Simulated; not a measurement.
# C₂H₈BrNO₂Si: taking an electron away

Aim: the vertical ionisation energy of C₂H₈BrNO₂Si, as cation minus neutral at the neutral's geometry, on several levels, and how well −ε(HOMO) stands in for it.

Computed with an electronic-structure code, Gaussian basis. Level: unrestricted cation, the program's frozen cores in correlated methods.

Plan: UKS PBE-D4/def2-TZVPP; UKS r2SCAN-D4/def2-TZVPP; UKS PBE0-D4/def2-TZVPP; UKS B3LYP-D4/def2-TZVPP; UKS wB97X-V/def2-TZVPP; UKS wB97M-V/def2-TZVPP; UKS B2PLYP/def2-TZVPP; UHF-CCSD(T)/def2-TZVPP; UHF-MP2/def2-QZVPP; extrapolation to the limit; then −ε(HOMO) from the neutral's earlier runs with LDA (SPW92), PBE-D4, revPBE-D4, BLYP-D4, r2SCAN-D4, B97M-V, PBE0-D4, B3LYP-D4, r2SCANh-D4, r2SCAN0-D4, HSE06-D4, BHLYP-D4, CAM-B3LYP-D4, LC-ωPBE, ωB97X-V, ωB97M-V.

### Step 1. The relaxed structure

All runs share one geometry, relaxed beforehand with PBE0-D4/def2-TZVP.

SMILES `CN(C)[Si](O)(O)Br`, 15 atoms, charge 0, spin multiplicity 1.

Atoms are counted from 1 here; the program's logs count them from 0.

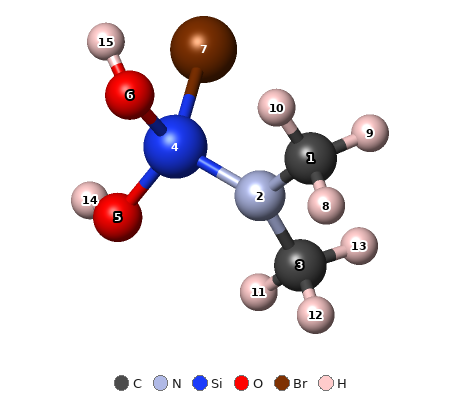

The structure; carbon dark grey, nitrogen light blue, silicon blue, oxygen red, bromine brown, hydrogen pink; atoms are numbered from 1 in the order of the file.

### Step 2. Cation, UKS PBE-D4/def2-TZVPP

in.yaml reads:

```yaml
crystal:
  periodic: [false, false, false]
  atoms:
    - {symbol: C, position_ang: [0.453962, 0.579447, 1.578018]}
    - {symbol: N, position_ang: [0.265154, -0.192178, 0.370212]}
    - {symbol: C, position_ang: [1.370160, -1.073310, 0.066106]}
    - {symbol: Si, position_ang: [-0.904398, 0.203773, -0.772219]}
    - {symbol: O, position_ang: [-1.165339, -1.113676, -1.693461]}
    - {symbol: O, position_ang: [-2.204858, 0.775580, 0.024315]}
    - {symbol: Br, position_ang: [-0.324708, 1.839456, -2.220384]}
    - {symbol: H, position_ang: [0.592387, -0.089321, 2.435504]}
    - {symbol: H, position_ang: [1.337685, 1.227981, 1.511339]}
    - {symbol: H, position_ang: [-0.418962, 1.201303, 1.774175]}
    - {symbol: H, position_ang: [1.161902, -1.650128, -0.834498]}
    - {symbol: H, position_ang: [1.528732, -1.778518, 0.890251]}
    - {symbol: H, position_ang: [2.304325, -0.515746, -0.083817]}
    - {symbol: H, position_ang: [-1.336445, -0.960307, -2.623836]}
    - {symbol: H, position_ang: [-2.681496, 1.495042, -0.392306]}
basis:
  gaussian: {orbitals: def2-TZVPP}
total_charge: 1
magnetization: {spin_polarized: true, initial_magnetization: 1}
hamiltonian: {xc: pbe, dispersion: d4}
```

The log of the run:

```text
Functional definition: PBE
  name "PBE"
  cite "Perdew, Burke & Ernzerhof, Phys. Rev. Lett. 77, 3865 (1996) doi:10.1103/PhysRevLett.77.3865"
  parent pbe
  parameter kappa = 0.804
  parameter beta = 0.06672455060314922
  exchange = pbe_x(kappa = kappa, mu = beta*pi^2/3)
  correlation = pbe_c(beta = beta)
1953 factors; their error is unknown
mean field evaluation 1: about -85646.7116 eV, gradient 1.0e2 eV
mean field evaluation 2: about -85100.3729 eV, gradient 3.2e2 eV
mean field evaluation 4: about -85676.8430 eV, gradient 4.8e1 eV
mean field evaluation 8: about -85688.9345 eV, gradient 9.5e-1 eV
mean field evaluation 16: about -85688.8634 eV, gradient 5.9e-2 eV
mean field evaluation 32: about -85688.8634 eV, gradient 1.7e-5 eV
mean field -85688.86339249 eV, -3149.0076476764 hartree, gradient 1.7e-5 eV, S^2 0.752976; 6 other end points of the search recorded, 0 dependent functions left out
reference -85688.86343708 eV, -3149.0076493151 hartree; 46, 45 occupied and 311, 312 virtual orbitals, 1953 factors
Total energy: -85689.25800856 eV, -3149.0221495495 hartree
```

Wall time 4.9 s (1 × H100 (card shared with other runs) with 3 threads, shared host); peak host memory 0.97 GiB.

The neutral molecule at this level: -85697.7239 eV. Difference: 8.466 eV. ⟨S²⟩ = 0.753.

### Step 3. Cation, UKS r2SCAN-D4/def2-TZVPP

Edit in.yaml of step 2 so:

```diff
@@ -22,2 +22,2 @@
 magnetization: {spin_polarized: true, initial_magnetization: 1}
-hamiltonian: {xc: pbe, dispersion: d4}
+hamiltonian: {xc: r2scan, dispersion: d4}
```

The log of the run (excerpt; [...] marks lines left out):

```text
Functional definition: r2SCAN
  name "r2SCAN"
  cite "Furness, Kaplan, Ning, Perdew & Sun, J. Phys. Chem. Lett. 11, 8208 (2020) doi:10.1021/acs.jpclett.0c02405"
  cite "Furness, Kaplan, Ning, Perdew & Sun, J. Phys. Chem. Lett. 11, 9248 (2020) doi:10.1021/acs.jpclett.0c03077"
  parent r2scan
[...]
1953 factors; their error is unknown
[...]
mean field -85707.54771635 eV, -3149.6942839135 hartree, gradient 9.0e-5 eV, S^2 0.756987; 4 other end points of the search recorded, 0 dependent functions left out
reference -85707.54773162 eV, -3149.6942844748 hartree; 46, 45 occupied and 311, 312 virtual orbitals, 1953 factors
Total energy: -85707.64880553 eV, -3149.6979988722 hartree
```

It took 4.3 s on 1 × H100 (card shared with other runs) with 3 threads, shared host; peak host memory 1 GiB.

Less the neutral's -85716.1472 eV (earlier run), this gives 8.498 eV. ⟨S²⟩ = 0.757.

### Step 4. Cation, UKS PBE0-D4/def2-TZVPP

Edit in.yaml of step 3 so:

```diff
@@ -22,2 +22,2 @@
 magnetization: {spin_polarized: true, initial_magnetization: 1}
-hamiltonian: {xc: r2scan, dispersion: d4}
+hamiltonian: {xc: pbe0, dispersion: d4}
```

The log of the run:

```text
Functional definition: PBE0
  name "PBE0"
  cite "Adamo & Barone, J. Chem. Phys. 110, 6158 (1999) doi:10.1063/1.478522"
  cite "Perdew, Burke & Ernzerhof, Phys. Rev. Lett. 77, 3865 (1996) doi:10.1103/PhysRevLett.77.3865"
  parent pbe
  parameter a = 0.25
  parameter kappa = 0.804
  parameter beta = 0.06672455060314922
  exchange = (1 - a)*pbe_x(kappa = kappa, mu = beta*pi^2/3) + a*exact_x
  correlation = pbe_c(beta = beta)
1993 factors; their error is unknown
mean field evaluation 1: about -85662.5091 eV, gradient 8.4e1 eV
mean field evaluation 2: about -85565.1078 eV, gradient 1.6e2 eV
mean field evaluation 4: about -85686.6944 eV, gradient 3.3e1 eV
mean field evaluation 8: about -85691.9648 eV, gradient 5.5e-1 eV
mean field evaluation 16: about -85692.4062 eV, gradient 7.0e-3 eV
mean field -85692.40619117 eV, -3149.1378431264 hartree, gradient 6.0e-5 eV, S^2 0.756201; 2 other end points of the search recorded, 0 dependent functions left out
reference -85692.40622439 eV, -3149.1378443471 hartree; 46, 45 occupied and 311, 312 virtual orbitals, 1993 factors
Total energy: -85692.74390133 eV, -3149.1502537460 hartree
```

Wall time 3.3 s (1 × H100 (card shared with other runs) with 3 threads, shared host); peak host memory 0.94 GiB.

The neutral molecule at this level: -85701.4157 eV. Difference: 8.672 eV. ⟨S²⟩ = 0.756.

### Step 5. Cation, UKS B3LYP-D4/def2-TZVPP

Edit in.yaml of step 4 so:

```diff
@@ -22,2 +22,2 @@
 magnetization: {spin_polarized: true, initial_magnetization: 1}
-hamiltonian: {xc: pbe0, dispersion: d4}
+hamiltonian: {xc: {name: B3LYP}, dispersion: d4}
```

The log of the run (excerpt; [...] marks lines left out):

```text
Functional definition: B3LYP
  name "B3LYP"
  cite "Stephens, Devlin, Chabalowski & Frisch, J. Phys. Chem. 98, 11623 (1994) doi:10.1021/j100096a001"
  cite "Becke, Phys. Rev. A 38, 3098 (1988) doi:10.1103/PhysRevA.38.3098"
  cite "Lee, Yang & Parr, Phys. Rev. B 37, 785 (1988) doi:10.1103/PhysRevB.37.785"
  cite "Vosko, Wilk & Nusair, Can. J. Phys. 58, 1200 (1980) doi:10.1139/p80-159"
[...]
1993 factors; their error is unknown
[...]
mean field -85713.90230728 eV, -3149.9278108228 hartree, gradient 1.7e-5 eV, S^2 0.755428; 3 other end points of the search recorded, 0 dependent functions left out
reference -85713.90259953 eV, -3149.9278215629 hartree; 46, 45 occupied and 311, 312 virtual orbitals, 1993 factors
Total energy: -85714.53660074 eV, -3149.9511206777 hartree
```

Run time: 5.5 s. Hardware: 1 × H100 (card shared with other runs) with 3 threads, shared host; peak host memory 0.96 GiB.

Less the neutral's -85723.2595 eV (earlier run), this gives 8.723 eV. ⟨S²⟩ = 0.755.

### Step 6. Cation, UKS wB97X-V/def2-TZVPP

Edit in.yaml of step 5 so:

```diff
@@ -22,2 +22,2 @@
 magnetization: {spin_polarized: true, initial_magnetization: 1}
-hamiltonian: {xc: {name: B3LYP}, dispersion: d4}
+hamiltonian: {xc: {name: wB97X-V}}
```

The log of the run (excerpt; [...] marks lines left out):

```text
Functional definition: wB97X-V
  name "wB97X-V"
  cite "Mardirossian & Head-Gordon, Phys. Chem. Chem. Phys. 16, 9904 (2014) doi:10.1039/C3CP54374A"
  cite "Becke, J. Chem. Phys. 107, 8554 (1997) doi:10.1063/1.475007"
  cite "Vydrov & Van Voorhis, J. Chem. Phys. 133, 244103 (2010) doi:10.1063/1.3521275"
[...]
      + integral(e_c_pw_opposite_spin*poly(b97_u_opposite, cos0, cos1)) + vv10(b, c)
1993 factors; their error is unknown
432 factors; integrals over basis functions are off by at most 1.6e-5 eV
[...]
mean field -85702.33988151 eV, -3149.5028995130 hartree, gradient 5.1e-5 eV, S^2 0.755248; 0 other end points of the search recorded, 0 dependent functions left out
reference -85702.33987938 eV, -3149.5028994347 hartree; 46, 45 occupied and 311, 312 virtual orbitals, 1993 factors
Total energy: -85702.33987938 eV, -3149.5028994347 hartree
```

It took 4.5 s on 1 × H100 (card shared with other runs) with 3 threads, shared host; peak host memory 1.1 GiB.

The neutral molecule at this level: -85711.1684 eV. Difference: 8.829 eV. ⟨S²⟩ = 0.755.

### Step 7. Cation, UKS wB97M-V/def2-TZVPP

Edit in.yaml of step 6 so:

```diff
@@ -22,2 +22,2 @@
 magnetization: {spin_polarized: true, initial_magnetization: 1}
-hamiltonian: {xc: {name: wB97X-V}}
+hamiltonian: {xc: {name: wB97M-V}}
```

The log of the run (excerpt; [...] marks lines left out):

```text
Functional definition: wB97M-V
  name "wB97M-V"
  cite "Mardirossian & Head-Gordon, J. Chem. Phys. 144, 214110 (2016) doi:10.1063/1.4952647"
  cite "Becke, J. Chem. Phys. 107, 8554 (1997) doi:10.1063/1.475007"
  cite "Vydrov & Van Voorhis, J. Chem. Phys. 133, 244103 (2010) doi:10.1063/1.3521275"
  # Of w^i u^j: cxij and so on, Table III.
[...]
  gx(w, u) = 1 - cx + cx01*u + cx10*w
  gss(w, u) = css00 + css04*u^4 + css10*w + css20*w^2 + css43*w^4*u^3
  gos(w, u) = cos00 + cos10*w + (cos20 + cos21*u)*w^2 + (cos60 + cos61*u)*w^6
[...]
      + integral(e_c_pw_mod_opposite_spin*gos(b97_w_opposite, b97_u_opposite)) + vv10(b, c)
1988 factors; their error is unknown
432 factors; integrals over basis functions are off by at most 1.6e-5 eV
[...]
mean field -85705.14596001 eV, -3149.6060209958 hartree, gradient 6.0e-5 eV, S^2 0.754505; 0 other end points of the search recorded, 0 dependent functions left out
reference -85705.14601288 eV, -3149.6060229389 hartree; 46, 45 occupied and 311, 312 virtual orbitals, 1988 factors
Total energy: -85705.14601288 eV, -3149.6060229389 hartree
```

Wall time 5.5 s (1 × H100 (card shared with other runs) with 3 threads, shared host); peak host memory 1.2 GiB.

The neutral molecule at this level: -85713.9768 eV. Difference: 8.831 eV. ⟨S²⟩ = 0.755.

### Step 8. Cation, UKS B2PLYP (frozen core)/def2-TZVPP

Edit in.yaml of step 7 so:

```diff
@@ -22,2 +22,2 @@
 magnetization: {spin_polarized: true, initial_magnetization: 1}
-hamiltonian: {xc: {name: wB97M-V}}
+hamiltonian: {xc: {name: B2PLYP}}
```

The log of the run (excerpt; [...] marks lines left out):

```text
Functional definition: B2PLYP
  name "B2PLYP"
  cite "Grimme, J. Chem. Phys. 124, 034108 (2006) doi:10.1063/1.2148954"
  cite "Becke, Phys. Rev. A 38, 3098 (1988) doi:10.1103/PhysRevA.38.3098"
  cite "Lee, Yang & Parr, Phys. Rev. B 37, 785 (1988) doi:10.1103/PhysRevB.37.785"
[...]
2168 factors; integrals over basis functions are off by at most 9.5e-4 eV
[...]
mean field -85680.75732139 eV, -3148.7097550577 hartree, gradient 7.2e-6 eV, S^2 0.758970; 2 other end points of the search recorded, 0 dependent functions left out
19 core orbitals not correlated: weight in the atoms' cores, before any rotation towards them, 1.000 or more for the frozen orbitals, at most 0.000 for the correlated occupied ones
reference -85680.75750642 eV, -3148.7097618577 hartree; 27, 26 occupied and 311, 312 virtual orbitals, 2168 factors
second order -45.32320237 eV of doubles, -0.00000000 eV of singles
Total energy: -85692.99477106 eV, -3149.1594730385 hartree
```

Run time: 6 s. Hardware: 1 × H100 (card shared with other runs) with 3 threads, shared host; peak host memory 1.7 GiB.

The neutral molecule at this level: -85701.7655 eV. Difference: 8.771 eV. ⟨S²⟩ = 0.759.

### Step 9. Cation, UHF-CCSD(T)/def2-TZVPP

Edit in.yaml of step 8 so:

```diff
@@ -22,2 +22,3 @@
 magnetization: {spin_polarized: true, initial_magnetization: 1}
-hamiltonian: {xc: {name: B2PLYP}}
+correlation: {method: ccsd_t}
+scf: {omitted_lower_state_checks: [cluster_reference]}
```

The log of the run (excerpt; [...] marks lines left out):

```text
Functional definition: HF
  name "HF"
  cite "Fock, Z. Phys. 61, 126 (1930) doi:10.1007/BF01340294"
  parent pbe
[...]
2168 factors; integrals over basis functions are off by at most 9.5e-4 eV
[...]
mean field -85606.00563823 eV, -3145.9626813703 hartree, gradient 8.3e-6 eV, S^2 0.764805; 3 other end points of the search recorded, 0 dependent functions left out
19 core orbitals not correlated: weight in the atoms' cores, before any rotation towards them, 1.000 or more for the frozen orbitals, at most 0.000 for the correlated occupied ones
reference -85606.00563823 eV, -3145.9626813703 hartree; 27, 26 occupied and 311, 312 virtual orbitals, 2168 factors
second order -37.52726734 eV of doubles, -0.00000000 eV of singles
cycle   1  -37.84128257 eV  change   -3.1e-1 eV  update   1.3e-1
[...]
cycle  13  -38.88571959 eV  change   -2.5e-6 eV  update   4.9e-5
perturbative correction -1.45515511 eV, -0.0534759640 hartree
Total energy: -85646.34651293 eV, -3147.4451811715 hartree
Checks for a lower state left out: cluster_reference
```

It took 3.8 min on 1 × H100 (card shared with other runs) with 3 threads, shared host; peak host memory 1.7 GiB.

Less the neutral's -85655.2236 eV (earlier run), this gives 8.877 eV. ⟨S²⟩ = 0.765. T1 = 0.016 (report).

### Step 10. Cation, UHF-MP2/def2-QZVPP

Edit in.yaml of step 9 so:

```diff
@@ -19,6 +19,6 @@
 basis:
-  gaussian: {orbitals: def2-TZVPP}
+  gaussian: {orbitals: "def2-QZVPP.json"}
 total_charge: 1
 magnetization: {spin_polarized: true, initial_magnetization: 1}
-correlation: {method: ccsd_t}
+correlation: {method: mp2}
 scf: {omitted_lower_state_checks: [cluster_reference]}
```

The log of the run (excerpt; [...] marks lines left out):

```text
Functional definition: HF
  name "HF"
  cite "Fock, Z. Phys. 61, 126 (1930) doi:10.1007/BF01340294"
  parent pbe
[...]
4167 factors; integrals over basis functions are off by at most 1.0e-3 eV
[...]
mean field -85607.97648630 eV, -3146.0351087010 hartree, gradient 1.2e-6 eV, S^2 0.764863; 4 other end points of the search recorded, 0 dependent functions left out
19 core orbitals not correlated: weight in the atoms' cores, before any rotation towards them, 1.000 or more for the frozen orbitals, at most 0.000 for the correlated occupied ones
reference -85607.97648630 eV, -3146.0351087010 hartree; 27, 26 occupied and 638, 639 virtual orbitals, 4167 factors
second order -48.45228668 eV of doubles, -0.00000000 eV of singles
Total energy: -85656.42877298 eV, -3147.8156973942 hartree
Checks for a lower state left out: cluster_reference
```

Wall time 18 s (1 × H100 (card shared with other runs) with 3 threads, shared host); peak host memory 1.4 GiB.

The neutral molecule at this level: -85665.6630 eV. Difference: 9.234 eV. ⟨S²⟩ = 0.765.

### Step 11. The basis-set limit

No new run: Hartree-Fock is extrapolated as exp(−7.88√X) and correlation as X^−2.97, with X = 3 and 4; only MP2 was run in the larger set, so CCSD(T) minus MP2 is added from the smaller one.

```csv
level,energy at the limit (eV)
HF,-85608.2479
MP2,-85664.7928
CCSD,-85666.1513
CCSD(T),-85667.6064
```

This is no true limit for total energies: MP2 correlation changes by a factor of 1.29 from triple to quadruple zeta (about 1.07 in light molecules), because outer-core shells are correlated in sets not made for them. Much of that cancels between molecule and atoms or ions.

The neutral's limit, from its own earlier runs, is -85676.6503 eV in the additive form (MP2 limit plus CCSD(T) minus MP2 in triple zeta), in which the cation has -85667.6064 eV.

### Step 12. Ionisation energies side by side

Differences are taken before rounding.

```csv
method,ionisation energy (eV),from CCSD(T)/CBS (eV),time
PBE-D4,8.47,-0.58,7.2 s
r2SCAN-D4,8.50,-0.55,7 s
PBE0-D4,8.67,-0.37,6.8 s
B3LYP-D4,8.72,-0.32,11 s
ωB97X-V,8.83,-0.22,7.9 s
ωB97M-V,8.83,-0.21,9.3 s
B2PLYP,8.77,-0.27,9.9 s
HF/def2-TZVPP,7.69,-1.35,
MP2/def2-TZVPP,9.14,+0.09,
CCSD/def2-TZVPP,8.83,-0.22,
CCSD(T)/def2-TZVPP,8.88,-0.17,4.1 min
CCSD(T)/CBS,9.04,0,4.5 min
```

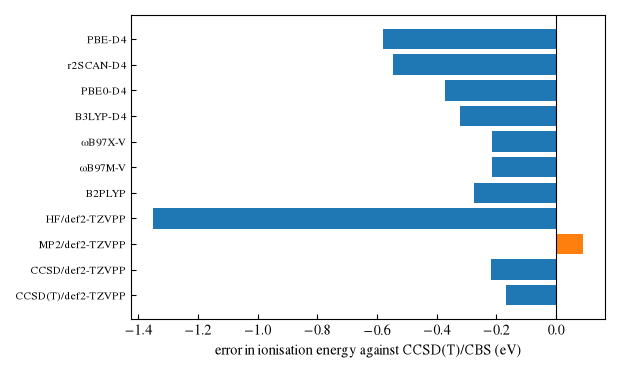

Error of each method against CCSD(T)/CBS.

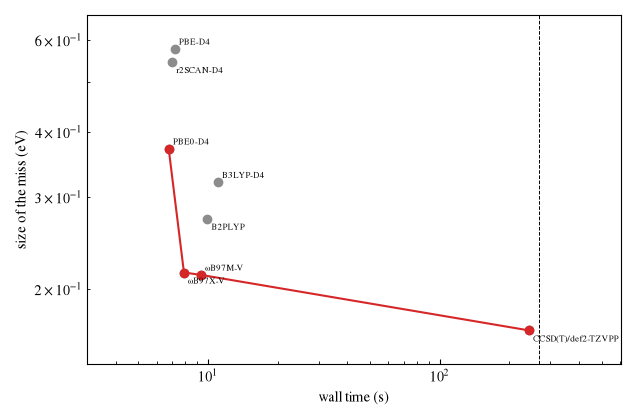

Miss against cost. The red line joins the levels, quicker than the yardstick, that no quicker level beats, and the dashed line is the time of CCSD(T)/CBS. Times are from a shared host. Runs this short are mostly start-up, so their order is noise.

Times add the cation's run and the neutral's; HF, MP2 and CCSD come out of the CCSD(T) runs.

Orbital estimates, from the neutral's runs:

```csv
functional,−ε(HOMO) (eV),by energy difference (eV)
LDA (SPW92),5.60,
PBE-D4,5.48,8.47
revPBE-D4,5.43,
BLYP-D4,5.36,
r2SCAN-D4,5.72,8.50
B97M-V,5.85,
PBE0-D4,6.79,8.67
B3LYP-D4,6.57,8.72
r2SCANh-D4,6.21,
r2SCAN0-D4,6.96,
HSE06-D4,6.39,
BHLYP-D4,8.04,
CAM-B3LYP-D4,8.16,
LC-ωPBE,9.49,
ωB97X-V,9.16,8.83
ωB97M-V,9.07,8.83
```

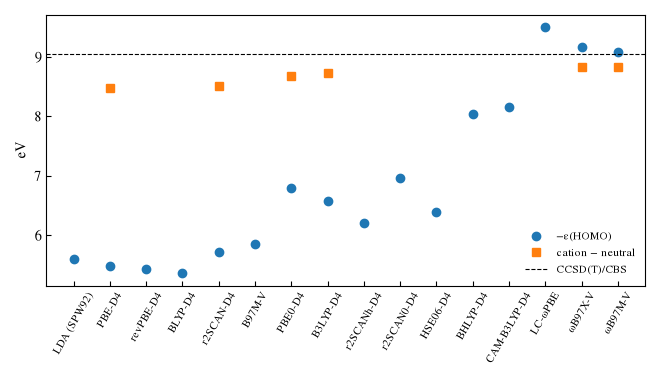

Orbital estimates and energy differences by functional.

### Step 13. Outcome

```
                        quantity               value
  ionisation energy, CCSD(T)/CBS             9.04 eV
nearest functional by difference  ωB97M-V (-0.21 eV)
                nearest −ε(HOMO)  ωB97M-V (+0.03 eV)
                 −ε(HOMO) of PBE             5.48 eV
                T1 of the cation               0.016
```

In words: Energy differences with functionals land within 0.58 eV of the reference. −ε(HOMO) of PBE misses by 3.6 eV, since self-interaction lifts the level. Among orbital estimates ωB97M-V comes nearest. Hartree-Fock falls 1.35 eV short, as the neutral has more correlation energy than the cation. The cation may have settled in a state other than its lowest; no search over hole states beyond the program's own was made. Correlated methods include outer-core shells of Br, which these sets cover unevenly. With outer-core shells in play the last digit of the reference is unsure.

For cost: CCSD(T)/def2-TZVPP gets within 0.17 eV in 4.1 min, where CCSD(T)/CBS took 4.5 min.

Hardware for the timed runs behind this: one NVIDIA H100 GPU, with 3 threads (processor not recorded). Some GPUs were shared, and the program was a development build.
